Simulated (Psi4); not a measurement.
# C2H2 (SMILES C#C): CCSD(T)/def2-TZVPPD

Aim: the vertical ionisation energy of C2H2 at CCSD(T)/def2-TZVPPD, from 2 runs. Input form: a Python script.

The results are computed with Psi4 1.11.

3 further runs of the same task are left out: 2 that didn't finish, 1 set aside as unsound or not needed.

**Experimental background.**

NIST CCCBDB quotes, for the gas: vertical ionisation energy 11.49 eV.

The results are compared with them further down.

## 1. The structure to begin with

The species is C2H2 (4 atoms), meant as a singlet with charge 0. SMILES: `C#C`. The coordinates come from a PBE0-D4/def2-TZVP relaxation.

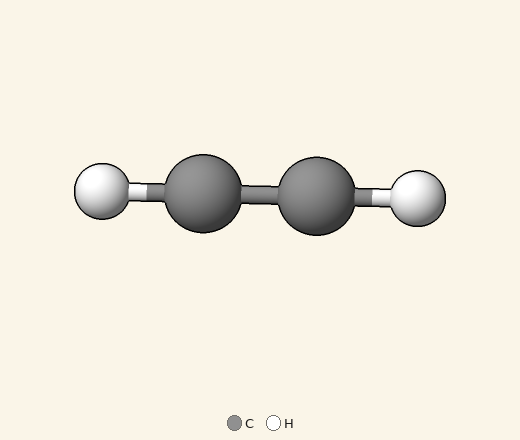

The structure, seen from a chosen angle (carbon grey, hydrogen white).

## 2. A single-point energy at CCSD(T)/def2-TZVPPD

The input, c2h2.py:

```python
import psi4

psi4.set_memory('1600 MB')
psi4.set_num_threads(1)
psi4.set_output_file('output.dat', False)

m = psi4.geometry("""
0 1
C      0.29385241    -1.02442053     0.37870112
C     -0.29385241     1.02442053    -0.37870112
H      0.81673963    -2.84687241     1.05238848
H     -0.81673963     2.84687241    -1.05238848
units bohr
symmetry c1
""")

options = {'basis': 'def2-TZVPPD', 'puream': True, 'e_convergence': 1e-09, 'd_convergence': 1e-08, 'scf_type': 'pk', 'num_frozen_docc': 2}
psi4.set_options(options)

e = psi4.energy("ccsd(t)")
print(f'ccsd(t) energy: {e:.10f} Eh')
for k, v in sorted(psi4.core.scalar_variables().items()):
    print(f'{k:45s} {v:18.10f}')
```

Started as:

```
python c2h2.py
```

output.dat:

```text
[...]
  Running in c1 symmetry.
[...]
  Nuclear repulsion =   24.845404823087964
[...]
  Multiplicity = 1
[...]
  Nalpha       = 7
  Nbeta        = 7
[...]
    Number of basis functions: 108
[...]
   @RHF iter   1:   -76.80559597477776   -8.78629e-01   2.82151e-03 ADIIS/DIIS
[...]
   @RHF iter   8:   -76.85242152542737   -6.25278e-11   5.61351e-09 DIIS
[...]
    Orbital Energies [Eh]
    ---------------------
    Doubly Occupied:
       1A    -11.240989     2A    -11.237034     3A     -1.031309
       4A     -0.765251     5A     -0.680297     6A     -0.412050
       7A     -0.412050
[...]
  @RHF Final Energy:   -76.85242152542737
   => Energetics <=
    Nuclear Repulsion Energy =             24.8454048230879643
    One-Electron Energy =                -151.8376909970365318
    Two-Electron Energy =                  50.1398646485211970
    Total Energy =                        -76.8524215254273741
[...]
 Multipole Moments:
 ------------------------------------------------------------------------------------
     Multipole            Electronic (a.u.)      Nuclear  (a.u.)        Total (a.u.)
 ------------------------------------------------------------------------------------
 L = 1.  Multiply by 2.5417464519 to convert [e a0] to [Debye]
 Dipole X            :          0.0000000            0.0000000            0.0000000
 Dipole Y            :         -0.0000000            0.0000000           -0.0000000
 Dipole Z            :         -0.0000000            0.0000000           -0.0000000
 Magnitude           :                                                    0.0000000
[...]
      * MP2 total energy                      =  -77.161219375027102
[...]
      * CCSD total energy                     =  -77.173557597942690
[...]
      * CCSD(T) total energy                  =  -77.189826746491335
```

On the terminal:

```text
ccsd(t) energy: -77.1898267465 Eh
(T) CORRECTION ENERGY                              -0.0162691485
CC D1 DIAGNOSTIC                                    0.0274840462
CC D2 DIAGNOSTIC                                    0.1812056752
CC NEW D1 DIAGNOSTIC                                0.0274840462
CC T1 DIAGNOSTIC                                    0.0128514899
CCSD CORRELATION ENERGY                            -0.3211360725
CCSD DOUBLES ENERGY                                -0.3211360725
CCSD ITERATIONS                                    13.0000000000
CCSD OPPOSITE-SPIN CORRELATION ENERGY              -0.2595186410
CCSD SAME-SPIN CORRELATION ENERGY                  -0.0616174315
CCSD SINGLES ENERGY                                 0.0000000000
CCSD TOTAL ENERGY                                 -77.1735575979
CCSD(T) CORRELATION ENERGY                         -0.3374052211
CCSD(T) TOTAL ENERGY                              -77.1898267465
CURRENT CORRELATION ENERGY                         -0.3374052211
CURRENT ENERGY                                    -77.1898267465
CURRENT REFERENCE ENERGY                          -76.8524215254
DD SOLVATION ENERGY                                 0.0000000000
HF KINETIC ENERGY                                  76.7142526839
HF POTENTIAL ENERGY                              -153.5666742093
HF TOTAL ENERGY                                   -76.8524215254
HF VIRIAL RATIO                                     2.0018010844
MP2 CORRELATION ENERGY                             -0.3087978496
MP2 DOUBLES ENERGY                                 -0.3087978496
MP2 OPPOSITE-SPIN CORRELATION ENERGY               -0.2374746560
MP2 SAME-SPIN CORRELATION ENERGY                   -0.0713231936
MP2 SINGLES ENERGY                                 -0.0000000000
MP2 TOTAL ENERGY                                  -77.1612193750
NUCLEAR REPULSION ENERGY                           24.8454048231
ONE-ELECTRON ENERGY                              -151.8376909970
PCM POLARIZATION ENERGY                             0.0000000000
PE ENERGY                                           0.0000000000
SCF ITERATION ENERGY                              -76.8524215254
SCF ITERATIONS                                      8.0000000000
SCF TOTAL ENERGY                                  -76.8524215254
TWO-ELECTRON ENERGY                                50.1398646485
```

Wall time 31 s (1 thread of Intel Xeon 6975P-C (Granite Rapids), shared host); peak memory 1.3 GiB.

## 3. The doublet cation at the same level

The input, c2h2.xyz:

```xyz
4
C2H2
C      0.155500    -0.542100     0.200400
C     -0.155500     0.542100    -0.200400
H      0.432200    -1.506500     0.556900
H     -0.432200     1.506500    -0.556900
```

The input, c2h2.py:

```python
import psi4

psi4.set_memory('1600 MB')
psi4.set_num_threads(1)
psi4.core.set_output_file('run.log', False)

with open('c2h2.xyz') as f:
    atoms = ''.join(f.readlines()[2:])
m = psi4.geometry('1 2\n' + atoms + 'symmetry c1\nno_reorient\nno_com')

options = {'basis': 'def2-TZVPPD', 'reference': 'uhf', 'puream': True, 'e_convergence': 1e-09, 'd_convergence': 1e-08, 'scf_type': 'pk', 'num_frozen_docc': 2, 'maxiter': 100}
psi4.set_options(options)

E = psi4.energy('ccsd(t)', molecule=m)
print(f'ccsd(t) energy: {E:.10f} Eh')
```

Started as:

```
python c2h2.py
```

run.log:

```text
[...]
  Running in c1 symmetry.
[...]
  Nuclear repulsion =   24.845404811350292
[...]
  Multiplicity = 2
[...]
  Nalpha       = 7
  Nbeta        = 6
[...]
    Number of basis functions: 108
[...]
   @UHF iter   1:   -76.46437706555062   -5.37408e-01   1.72320e-03 ADIIS/DIIS
[...]
   @UHF iter   9:   -76.49190742042596   -9.55538e-11   9.57940e-09 DIIS
[...]
   @S^2 Observed:                7.547964997E-01
[...]
    Orbital Energies [Eh]
    ---------------------
    Alpha Occupied:
       1A    -11.625657     2A    -11.621418     3A     -1.438544
       4A     -1.095769     5A     -1.016537     6A     -0.824736
       7A     -0.774115
    Alpha Virtual:
       8A     -0.154975     9A     -0.127896    10A     -0.101800
      11A     -0.080406    12A     -0.038075    13A      0.015615
      14A      0.024810    15A      0.024982    16A      0.053611
      17A      0.053750    18A      0.076257    19A      0.087243
      20A      0.102620    21A      0.128413    22A      0.169609
      23A      0.172043    24A      0.173323    25A      0.174058
[...]
  @UHF Final Energy:   -76.49190742042596
   => Energetics <=
    Nuclear Repulsion Energy =             24.8454048113502921
    One-Electron Energy =                -146.8649255495562045
    Two-Electron Energy =                  45.5276133177799593
    Total Energy =                        -76.4919074204259459
  UHF NO Occupations:
  HONO-2 :    5  A 1.9991812
  HONO-1 :    6  A 1.9986820
[...]
 Multipole Moments:
 ------------------------------------------------------------------------------------
     Multipole            Electronic (a.u.)      Nuclear  (a.u.)        Total (a.u.)
 ------------------------------------------------------------------------------------
 L = 1.  Multiply by 2.5417464519 to convert [e a0] to [Debye]
 Dipole X            :          0.0000000            0.0000000            0.0000000
 Dipole Y            :         -0.0000000            0.0000000           -0.0000000
 Dipole Z            :          0.0000000            0.0000000            0.0000000
 Magnitude           :                                                    0.0000000
[...]
      * MP2 total energy                      =  -76.734116131364345
[...]
      * CCSD total energy                     =  -76.758325812115515
[...]
      * CCSD(T) total energy                     =  -76.768874733876046
```

The script printed:

```text
ccsd(t) energy: -76.7688747339 Eh
```

Run time: 80 s. Hardware: 1 thread of Intel Xeon 6975P-C (Granite Rapids), shared host; peak memory 1.3 GiB.

## 4. Outcome

At CCSD(T)/def2-TZVPPD, 2 core orbitals frozen:

| quantity | value |
| --- | --- |
| singlet C2H2: total energy | -77.18983 Eh |
| singlet C2H2: HOMO energy (Hartree–Fock orbitals) | -11.21 eV |
| singlet C2H2: LUMO energy (Hartree–Fock orbitals) | 1.97 eV |
| singlet C2H2: HOMO–LUMO gap (Hartree–Fock orbitals) | 13.18 eV |
| singlet C2H2: correlation energy (2 core orbitals frozen) | -337.4 mEh |
| singlet C2H2: (T) correction | -16.27 mEh |
| singlet C2H2: T1 diagnostic | 0.013 |
| doublet cation: total energy | -76.76887 Eh |
| doublet cation: HOMO energy (Hartree–Fock orbitals) (highest over α and β) | -20.53 eV |
| doublet cation: LUMO energy (Hartree–Fock orbitals) (lowest over α and β) | -8.62 eV |
| doublet cation: correlation energy (2 core orbitals frozen) | -277.0 mEh |
| doublet cation: (T) correction | -10.55 mEh |
| doublet cation: ⟨S²⟩ of the reference determinant | 0.755 |
| doublet cation: T1 diagnostic | 0.015 |
| vertical ionisation energy (to the doublet cation) | 11.455 eV |

In words: The vertical ionisation energy comes to 11.45 eV (1105 kJ/mol). The measured vertical value is 11.49 eV (NIST CCCBDB): this level is 0.04 eV (0.3 %) too low. The triples (singlet C2H2) make up 4.8 % of the correlation energy. The triples (doublet cation) make up 3.8 % of the correlation energy.
